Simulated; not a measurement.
MnCuO$_{2}$: geometry relaxation (part 1 of 3)

The run: geometry relaxation of MnCuO$_{2}$ (P2/c, 16 atoms in the cell). Method and program: DFT PBE+U, scalar-relativistic, plane waves, PAW, Ueff = 3.9 eV on Mn d; Ueff = 4 eV on Cu d, spin-polarised.

The structure derives from a Materials Project entry. Figures and captions count atoms from 1; the log counts them from 0 in places.

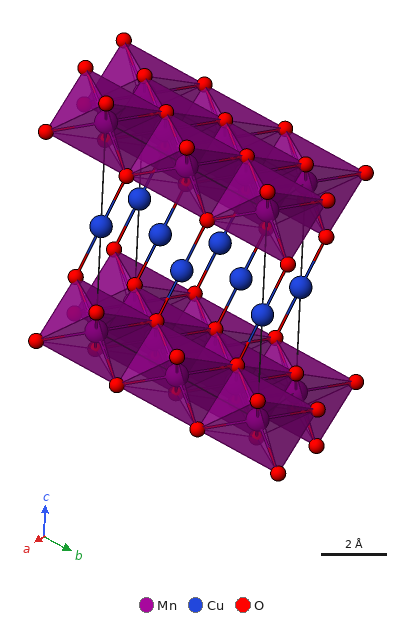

Figure 1. The starting structure (polyhedral view of the reduced cell, seen slightly off an axis; polyhedra are completed across the faces of the cell).

Input file
```yaml
crystal:
  lattice:
    - [1.4182248592, 2.89276632, -5.7007968161]
    - [1.4182248592, -2.89276632, -5.7007968161]
    - [-5.575241555, 0.0, 0.0]
  atoms:
    - { symbol: Mn, position: [0.0015397455, -0.0015397459, 7.0e-10], spin: 3.76 }
    - { symbol: Cu, position: [-0.2510536246, -0.2489463748, -0.5000000008], spin: 0.05 }
    - { symbol: O, position: [-0.4125368322, -0.4096941362, -0.5958147671] }
    - { symbol: O, position: [-0.0903058603, -0.0874631698, -0.4041852312] }
    - { symbol: Mn, position: [0.7484602541, 0.2515397455, 0.5000000007], spin: 3.76 }
    - { symbol: Cu, position: [0.5010536252, -0.0010536246, -8.0e-10], spin: 0.05 }
    - { symbol: O, position: [0.3403058638, -0.1625368322, -0.0958147671] }
    - { symbol: O, position: [0.6625368302, 0.1596941397, 0.0958147688] }
    - { symbol: Mn, position: [0.2484602562, 0.751539745, 0.5000000004], spin: -3.76 }
    - { symbol: Cu, position: [0.0010536275, 0.4989463713, -7.0e-10], spin: -0.05 }
    - { symbol: O, position: [-0.1596941385, 0.3374631655, -0.0958147693] }
    - { symbol: O, position: [0.1625368356, 0.6596941357, 0.095814768] }
    - { symbol: Mn, position: [0.501539745, 0.4984602562, 4.0e-10], spin: -3.76 }
    - { symbol: Cu, position: [0.2489463713, 0.2510536275, -0.5000000007], spin: -0.05 }
    - { symbol: O, position: [0.0874631655, 0.0903058615, -0.5958147693] }
    - { symbol: O, position: [0.4096941357, 0.4125368356, -0.404185232] }
basis:
  ecutwfc: 420
  ecutrho_ratio: 4
kpoints:
  mp_grid: { grid: [4, 4, 4] }
hamiltonian:
  xc: pbe
  hubbard:
    sites:
      - { species: Mn, l: d, u_eff: 3.9, starting_ns: start.occupation_matrices }
      - { species: Cu, l: d, u_eff: 4.0, starting_ns: start.occupation_matrices }
    ns_hold: { iters: 6 }
  pseudopotentials: { kind: paw, frozen_core: stored }
scf:
  occupations: { method: gaussian, width: 0.05 }
  lower_state_search: "off"
output:
  forces: true
  stress: true
  eigenvalues: true
  populations: true
  efg:
    contact_densities: true
    quadrupole_moments_barn: { Cu: -0.22, Mn: 0.33, O: -0.02558 }
magnetization:
  spin_polarized: true
relax:
  f_tol: 0.01
  max_steps: 40
```

Hardware: 4 threads of AMD EPYC (Zen 3), 189 GiB of memory available, shared host.

Launch command:
```bash
dft run input.yaml --threads 4 --pin off --max-ram 10240MiB --backend cpu --events-out ev --progress --plain --runs-dir out
```

What the program printed
```
Warning: output.stress: scf.convergence.dr2_threshold = 1e-7 eV (the SCF's general default) is looser than the 1.6e-9 eV advised for a printed stress (1e-10 eV for each atom of the cell: 16). What an SCF threshold leaves in a stress goes as its square root, and in the free energy as the threshold itself, and one threshold admits the most on a small cell: of the crystals measured, under no hybrid functional and no lock of the moments, on runs that ended without the residual-converged pass, on stresses that held no estimate of that error, the worst erred by over 100 MPa in a component at 1e-7 eV an atom and by under 5 at 1e-10. Every solve of this run answers to scf.convergence.dr2_threshold, and the tensor of one is reported: a single SCF on the reported geometry and on this run's grids (its basis.xc_grid and basis.ecutrho_ratio typed), with scf.convergence.dr2_threshold at 1.6e-9 eV or tighter, prints it and tightens no other solve. Else set scf.convergence.dr2_threshold to 1.6e-9 eV or tighter. The threshold is an SCF's pass mark: one that does not reach it within its budget of iterations ends unconverged, or closes short of it on a stop that the run arms, and scf.convergence.dr2_threshold's page says what that costs each kind of run
Mn: projections on atomic orbitals take those of the free atom [Ne] 3s2 3p6 3d5 4s2, of charge +0.00 (hamiltonian.pseudopotentials.projection_atoms); the dataset's partial waves leave at most 9.0e-7 of an orbital's norm unspanned inside its sphere
Cu: projections on atomic orbitals take those of the free atom [Ne] 3s2 3p6 3d10 4s1, of charge +0.00 (hamiltonian.pseudopotentials.projection_atoms); the dataset's partial waves leave at most 2.0e-6 of an orbital's norm unspanned inside its sphere
O: projections on atomic orbitals take those of the free atom [He] 2s2 2p4, of charge +0.00 (hamiltonian.pseudopotentials.projection_atoms); the dataset's partial waves leave at most 1.9e-8 of an orbital's norm unspanned inside its sphere
hamiltonian.hubbard.sites[].starting_ns: atoms 0, 1, 4, 5, 8, 9, 12, 13 take their starting occupation matrices from start.occupation_matrices, whose run converged (SHA-256 )
Engine: dft, x86_64-unknown-linux-gnu
Pseudopotentials: kind: paw
Pseudopotential: Mn, paw, valence charge 15, recommended cutoff 420 eV (normal), Mn.paw
Pseudopotential: Cu, paw, valence charge 19, recommended cutoff 420 eV (normal), Cu.paw
Pseudopotential: O, paw, valence charge 6, recommended cutoff 420 eV (normal), O.paw
Functional definition: PBE
  parameter kappa = 0.804
  parameter beta = 0.06672455060314922
  exchange = pbe_x(kappa = kappa, mu = beta*pi^2/3)
  correlation = pbe_c(beta = beta)
Crystal: 16 atoms, lattice volume = 183.883 Å³
Basis set: ecut = 420 eV, 3601 PW (Γ), exchange–correlation on 90×90×80 points (8 copies of the dense FFT grid, shifted against one another)
Bands: 120, of which v1, the nominal top of the filled ones, is band 92 counted from 1 (91 counted from 0)
Symmetry: 2 space group operations
Space group: Cc (ITA 9), of the structure as read, at distance tolerance 5.7e-5 Å
Magnetic group: BNS 9.41 (UNI 48), of the structure as read, at distance tolerance 5.7e-5 Å
k-points: 24 of 64 (time reversal used)
Non-local potential: Mn, projectors of the file, l = 0: 3, l = 1: 2, l = 2: 3, l = 3: 1
Non-local potential: Cu, projectors of the file, l = 0: 3, l = 1: 2, l = 2: 3, l = 3: 1
Non-local potential: O, projectors of the file, l = 0: 2, l = 1: 2, l = 2: 1
PAW form: soft (Blöchl's): semilocal exchange-correlation on the pseudo side does not see the compensation charge
PAW one-centre angular grid: Mn, 590 points (default); XC on 64 Gauss nodes
PAW one-centre angular grid: Cu, 590 points (default); XC on 64 Gauss nodes
PAW one-centre angular grid: O, 110 points (default); XC on 64 Gauss nodes
Initial density: superposition of atomic densities (chi_scale 0.1, normalization cell, long waves kept (reshape's long-wave potential 0.21 eV rms))
Starting moments: Σ|m| = 15.24 μB on 8 of 16 sites
Starting magnetic order: antiferromagnet; a translation exchanges its spin sublattices: spin-degenerate at every k-point
Initial wavefunctions: pseudopotential atomic-orbital guess
Functional: x = pbe(κ = 0.804, μ = 0.2195149727645171), c = pbe(β = 0.06672455060314922)
the translation (0.5, 0.5, 0) carries every atom to within crystal.symmetry.tolerance of an atom of its element with the starting moment reversed, but both spin channels are solved: the dense FFT box has an odd point count along it
SCF iter   1: F=—  HF=-46627.654748 eV  |F-HF|=—  |Δ(HF+E_count)|=         —  Δρ=7.13e-2 (↑7.13e-2 ↓7.13e-2)  dr2=2.79e1  dr2_m=1.39e0  M=0.000 μB ∫|m|=15.947 μB  β_m=0.30  ethr=3.10e-3  ⟨swp⟩=4.8  Hψ=17808  notcnv=0  defer=238
preconditioner: auto → Resta (q_TF=auto, 2.729 Å⁻¹)  ε∞=8.1  [insulator: Δε(μ)=0.527 eV  Ē_g=11.229 eV  σ=0.050 eV  W_gap=1.00  n_scr=60 (ndim 8)  ℏωp=30.0 eV  f_vac=0.000  D(μ)=0.00/eV (n_scr^D=0)  ε∞_Penn≈8.1]
spin=Collinear: Resta preconditioning applied to the charge; magnetization (m = ρ↑ − ρ↓) channel mixes plain (no charge-response kernel on spin).
SCF iter   2: F=—  HF=-46624.517473 eV  |F-HF|=—  |Δ(HF+E_count)|=    3.14e0  Δρ=3.22e-2 (↑3.22e-2 ↓3.22e-2)  dr2=1.38e0  dr2_m=1.04e0  M=0.000 μB ∫|m|=16.411 μB  β_m=0.30  ethr=3.10e-3  ⟨swp⟩=3.0  Hψ=10832  notcnv=0  defer=968
SCF iter   3: F=—  HF=-46625.171702 eV  |F-HF|=—  |Δ(HF+E_count)|=   6.54e-1  Δρ=2.34e-2 (↑2.34e-2 ↓2.34e-2)  dr2=7.22e-1  dr2_m=5.42e-1  M=0.000 μB ∫|m|=16.470 μB  β_m=0.30  ethr=7.50e-4  ⟨swp⟩=2.3  Hψ=6528  notcnv=0  defer=976
SCF iter   4: F=—  HF=-46625.684101 eV  |F-HF|=—  |Δ(HF+E_count)|=   5.12e-1  Δρ=1.36e-2 (↑1.36e-2 ↓1.36e-2)  dr2=9.52e-2  dr2_m=2.76e-1  M=0.000 μB ∫|m|=16.519 μB  β_m=0.30  ethr=3.93e-4  ⟨swp⟩=4.6  Hψ=11000  notcnv=0  defer=986
SCF iter   5: F=—  HF=-46625.880304 eV  |F-HF|=—  |Δ(HF+E_count)|=   1.96e-1  Δρ=9.74e-3 (↑9.74e-3 ↓9.74e-3)  dr2=5.20e-2  dr2_m=1.43e-1  M=0.000 μB ∫|m|=16.548 μB  β_m=0.30  ethr=5.17e-5  ⟨swp⟩=3.2  Hψ=10044  notcnv=0  defer=1032
SCF iter   6: F=—  HF=-46625.970383 eV  |F-HF|=—  |Δ(HF+E_count)|=   9.01e-2  Δρ=6.89e-3 (↑6.89e-3 ↓6.89e-3)  dr2=9.57e-3  dr2_m=7.70e-2  M=0.000 μB ∫|m|=16.569 μB  β_m=0.30  ethr=2.83e-5  ⟨swp⟩=2.5  Hψ=8322  notcnv=0  defer=1074
Mixer restart at iter 6: flushing history
spin-set hold released at iteration 6 (site moments contracting): the magnetisation degrees of freedom join the quasi-Newton model from the next iteration; the mixer history was flushed
SCF iter   7: F=—  HF=-46626.014541 eV  |F-HF|=—  |Δ(HF+E_count)|=   4.42e-2  Δρ=4.93e-3 (↑4.93e-3 ↓4.93e-3)  dr2=5.08e-3  dr2_m=3.94e-2  M=0.000 μB ∫|m|=16.581 μB  β_m=0.30  ethr=5.20e-6  ⟨swp⟩=2.2  Hψ=9230  notcnv=0  defer=1074
Mixer restart at iter 7: flushing history
SCF iter   8: F=—  HF=-46626.067368 eV  |F-HF|=—  |Δ(HF+E_count)|=         —  Δρ=9.10e-4 (↑9.10e-4 ↓9.10e-4)  dr2=1.84e-3  dr2_m=1.19e-3  M=0.000 μB ∫|m|=16.576 μB  β_m=0.30  ethr=2.76e-6  ⟨swp⟩=2.4  Hψ=9256  notcnv=0  defer=1074
SCF iter   9: F=—  HF=-46626.068224 eV  |F-HF|=—  |Δ(HF+E_count)|=   8.57e-4  Δρ=6.90e-4 (↑6.90e-4 ↓6.90e-4)  dr2=1.12e-3  dr2_m=6.85e-4  M=0.000 μB ∫|m|=16.573 μB  β_m=0.65  ethr=1.00e-6  ⟨swp⟩=1.2  Hψ=5848  notcnv=0  defer=1080
SCF iter  10: F=—  HF=-46626.069546 eV  |F-HF|=—  |Δ(HF+E_count)|=   1.32e-3  Δρ=2.46e-4 (↑2.46e-4 ↓2.46e-4)  dr2=2.45e-4  dr2_m=5.88e-5  M=0.000 μB ∫|m|=16.556 μB  β_m=0.65  ethr=6.10e-7  ⟨swp⟩=2.0  Hψ=8868  notcnv=0  defer=1082
SCF iter  11: F=—  HF=-46626.069560 eV  |F-HF|=—  |Δ(HF+E_count)|=   1.39e-5  Δρ=1.51e-4 (↑1.51e-4 ↓1.51e-4)  dr2=8.29e-5  dr2_m=1.05e-5  M=0.000 μB ∫|m|=16.553 μB  β_m=0.74  ethr=1.33e-7  ⟨swp⟩=2.0  Hψ=8038  notcnv=0  defer=1090
SCF iter  12: F=—  HF=-46626.069578 eV  |F-HF|=—  |Δ(HF+E_count)|=   1.80e-5  Δρ=9.08e-5 (↑9.08e-5 ↓9.08e-5)  dr2=3.58e-5  dr2_m=8.51e-7  M=0.000 μB ∫|m|=16.550 μB  β_m=0.63  ethr=4.51e-8  ⟨swp⟩=2.0  Hψ=9128  notcnv=0  defer=1094
SCF iter  13: F=—  HF=-46626.069568 eV  |F-HF|=—  |Δ(HF+E_count)|=   9.81e-6  Δρ=4.07e-5 (↑4.07e-5 ↓4.07e-5)  dr2=8.11e-6  dr2_m=1.25e-7  M=0.000 μB ∫|m|=16.549 μB  β_m=0.56  ethr=1.95e-8  ⟨swp⟩=2.0  Hψ=9080  notcnv=0  defer=1094
SCF iter  14: F=-46626.069567 eV  HF=-46626.069567 eV  |F-HF|=8.82e-8  |Δ(HF+E_count)|=   9.28e-7  Δρ=1.09e-5 (↑1.09e-5 ↓1.09e-5)  dr2=8.51e-7  dr2_m=1.91e-8  M=0.000 μB ∫|m|=16.549 μB  ethr=1.36e-9  ⟨swp⟩=9.5  Hψ=25255  notcnv=0
SCF 1 converged in 14 iterations: F = -46626.069567 eV  dr2 = 8.51e-7
  greatest PAW one-centre occupation: 1.002 electrons in one spin orbital (limit 2), on the Mn atom at site 12 (counted from 0), in its partial waves of l = 1
relax step   1: F+E_penalty+E_count = -46626.06956728 eV  Δ(F+E_penalty+E_count) = +0.000e0 eV  max|allowed force component| = 8.043e-2 eV/Å  Δτ_max = 0.0000 Å  (14 SCF iters, dr2 threshold 2.50e-6 eV, accepted)
Initial density: handed on by an earlier stage of this run
Starting moments: Σ|m| = 15.24 μB on 8 of 16 sites; this step starts from the density that it was given
Initial wavefunctions: those handed on with the density
the translation (0.5, 0.5, 0) carries every atom to within crystal.symmetry.tolerance of an atom of its element with the starting moment reversed, but both spin channels are solved: the dense FFT box has an odd point count along it
iter 1 solved again at ethr=9.93e-8 eV; its pass at ethr=3.10e-3 eV (dr2=1.83e-4 eV) is discarded
SCF iter   1: F=—  HF=-46626.071473 eV  |F-HF|=—  |Δ(HF+E_count)|=         —  Δρ=3.98e-4 (↑3.98e-4 ↓3.98e-4)  dr2=1.92e-4  dr2_m=1.28e-4  M=0.000 μB ∫|m|=16.555 μB  β_m=0.30  ethr=9.93e-8  ⟨swp⟩=2.0  Hψ=16355  notcnv=0  defer=832
preconditioner: auto → Resta (q_TF=auto, 2.729 Å⁻¹)  ε∞=7.6  [insulator: Δε(μ)=1.213 eV  Ē_g=11.694 eV  σ=0.050 eV  W_gap=1.00  n_scr=60 (ndim 8)  ℏωp=30.0 eV  f_vac=0.026  D(μ)=0.00/eV (n_scr^D=0)  ε∞_Penn≈7.6]
spin=Collinear: Resta preconditioning applied to the charge; magnetization (m = ρ↑ − ρ↓) channel mixes plain (no charge-response kernel on spin).
SCF iter   2: F=—  HF=-46626.071514 eV  |F-HF|=—  |Δ(HF+E_count)|=   4.14e-5  Δρ=2.71e-4 (↑2.71e-4 ↓2.71e-4)  dr2=6.66e-5  dr2_m=6.49e-5  M=0.000 μB ∫|m|=16.556 μB  β_m=0.54  ethr=9.93e-8  ⟨swp⟩=2.4  Hψ=7019  notcnv=0  defer=832
SCF iter   3: F=—  HF=-46626.071580 eV  |F-HF|=—  |Δ(HF+E_count)|=   6.55e-5  Δρ=1.15e-4 (↑1.15e-4 ↓1.15e-4)  dr2=3.94e-5  dr2_m=6.46e-6  M=0.000 μB ∫|m|=16.557 μB  β_m=0.49  ethr=3.62e-8  ⟨swp⟩=2.0  Hψ=8884  notcnv=0  defer=832
SCF iter   4: F=—  HF=-46626.071578 eV  |F-HF|=—  |Δ(HF+E_count)|=   1.06e-6  Δρ=3.06e-5 (↑3.06e-5 ↓3.06e-5)  dr2=3.17e-6  dr2_m=2.41e-7  M=0.000 μB ∫|m|=16.557 μB  β_m=0.49  ethr=2.14e-8  ⟨swp⟩=2.0  Hψ=7459  notcnv=0  defer=832
SCF iter   5: F=—  HF=-46626.071578 eV  |F-HF|=—  |Δ(HF+E_count)|=   1.66e-8  Δρ=1.26e-5 (↑1.25e-5 ↓1.26e-5)  dr2=6.48e-7  dr2_m=4.94e-8  M=0.000 μB ∫|m|=16.557 μB  β_m=0.57  ethr=1.73e-9  ⟨swp⟩=2.0  Hψ=7118  notcnv=0  defer=832
SCF iter   6: F=—  HF=-46626.071579 eV  |F-HF|=—  |Δ(HF+E_count)|=   8.21e-8  Δρ=5.00e-6 (↑5.00e-6 ↓5.00e-6)  dr2=1.20e-7  dr2_m=8.84e-9  M=0.000 μB ∫|m|=16.558 μB  β_m=0.65  ethr=3.52e-10  ⟨swp⟩=2.0  Hψ=7130  notcnv=0  defer=832
SCF iter   7: F=—  HF=-46626.071579 eV  |F-HF|=—  |Δ(HF+E_count)|=   2.15e-8  Δρ=1.29e-6 (↑1.29e-6 ↓1.29e-6)  dr2=8.33e-9  dr2_m=4.48e-10  M=0.000 μB ∫|m|=16.558 μB  β_m=0.65  ethr=6.52e-11  ⟨swp⟩=6.9  Hψ=21051  notcnv=0
Mixer restart at iter 7: flushing history
SCF iter   8: F=—  HF=-46626.071579 eV  |F-HF|=—  |Δ(HF+E_count)|=         —  Δρ=1.30e-6 (↑1.30e-6 ↓1.30e-6)  dr2=7.17e-9  dr2_m=3.61e-10  M=0.000 μB ∫|m|=16.558 μB  β_m=0.65  ethr=4.53e-12  ⟨swp⟩=1.0  Hψ=4660  notcnv=0
SCF iter   9: F=—  HF=-46626.071595 eV  |F-HF|=—  |Δ(HF+E_count)|=   1.65e-5  Δρ=1.94e-5 (↑1.94e-5 ↓1.94e-5)  dr2=4.37e-7  dr2_m=4.70e-7  M=0.000 μB ∫|m|=16.559 μB  β_m=0.82  ethr=3.90e-12  ⟨swp⟩=3.0  Hψ=12409  notcnv=0
SCF iter  10: F=—  HF=-46626.071601 eV  |F-HF|=—  |Δ(HF+E_count)|=   6.01e-6  Δρ=1.68e-5 (↑1.68e-5 ↓1.68e-5)  dr2=9.56e-7  dr2_m=1.31e-7  M=0.000 μB ∫|m|=16.560 μB  β_m=0.85  ethr=3.90e-12  ⟨swp⟩=4.0  Hψ=13701  notcnv=0
SCF iter  11: F=—  HF=-46626.071602 eV  |F-HF|=—  |Δ(HF+E_count)|=   4.92e-7  Δρ=2.00e-5 (↑2.00e-5 ↓2.00e-5)  dr2=1.67e-6  dr2_m=1.33e-7  M=0.000 μB ∫|m|=16.561 μB  β_m=0.72  ethr=3.90e-12  ⟨swp⟩=4.0  Hψ=13540  notcnv=0
SCF iter  12: F=-46626.071601 eV  HF=-46626.071601 eV  |F-HF|=2.49e-7  |Δ(HF+E_count)|=   2.48e-7  Δρ=7.08e-6 (↑7.07e-6 ↓7.08e-6)  dr2=1.90e-7  dr2_m=6.57e-9  M=0.000 μB ∫|m|=16.561 μB  ethr=3.90e-12  ⟨swp⟩=2.8  Hψ=22310  notcnv=0
SCF 2 converged in 12 iterations: F = -46626.071601 eV  dr2 = 1.90e-7
  greatest PAW one-centre occupation: 1.002 electrons in one spin orbital (limit 2), on the Mn atom at site 4 (counted from 0), in its partial waves of l = 1
relax step   2: F+E_penalty+E_count = -46626.07160119 eV  Δ(F+E_penalty+E_count) = -2.034e-3 eV  max|allowed force component| = 4.727e-2 eV/Å  Δτ_max = 0.0037 Å  (12 SCF iters, dr2 threshold 4.04e-7 eV, accepted)
the translation (0.5, 0.5, 0) carries every atom to within crystal.symmetry.tolerance of an atom of its element with the starting moment reversed, but both spin channels are solved: the dense FFT box has an odd point count along it
```

Run time: the PBE+U relaxation behind this (16 atoms in its input) took 6.9 min (wall time) on 4 threads of AMD EPYC (Zen 3). The machine was shared with other jobs. The program was a development build.
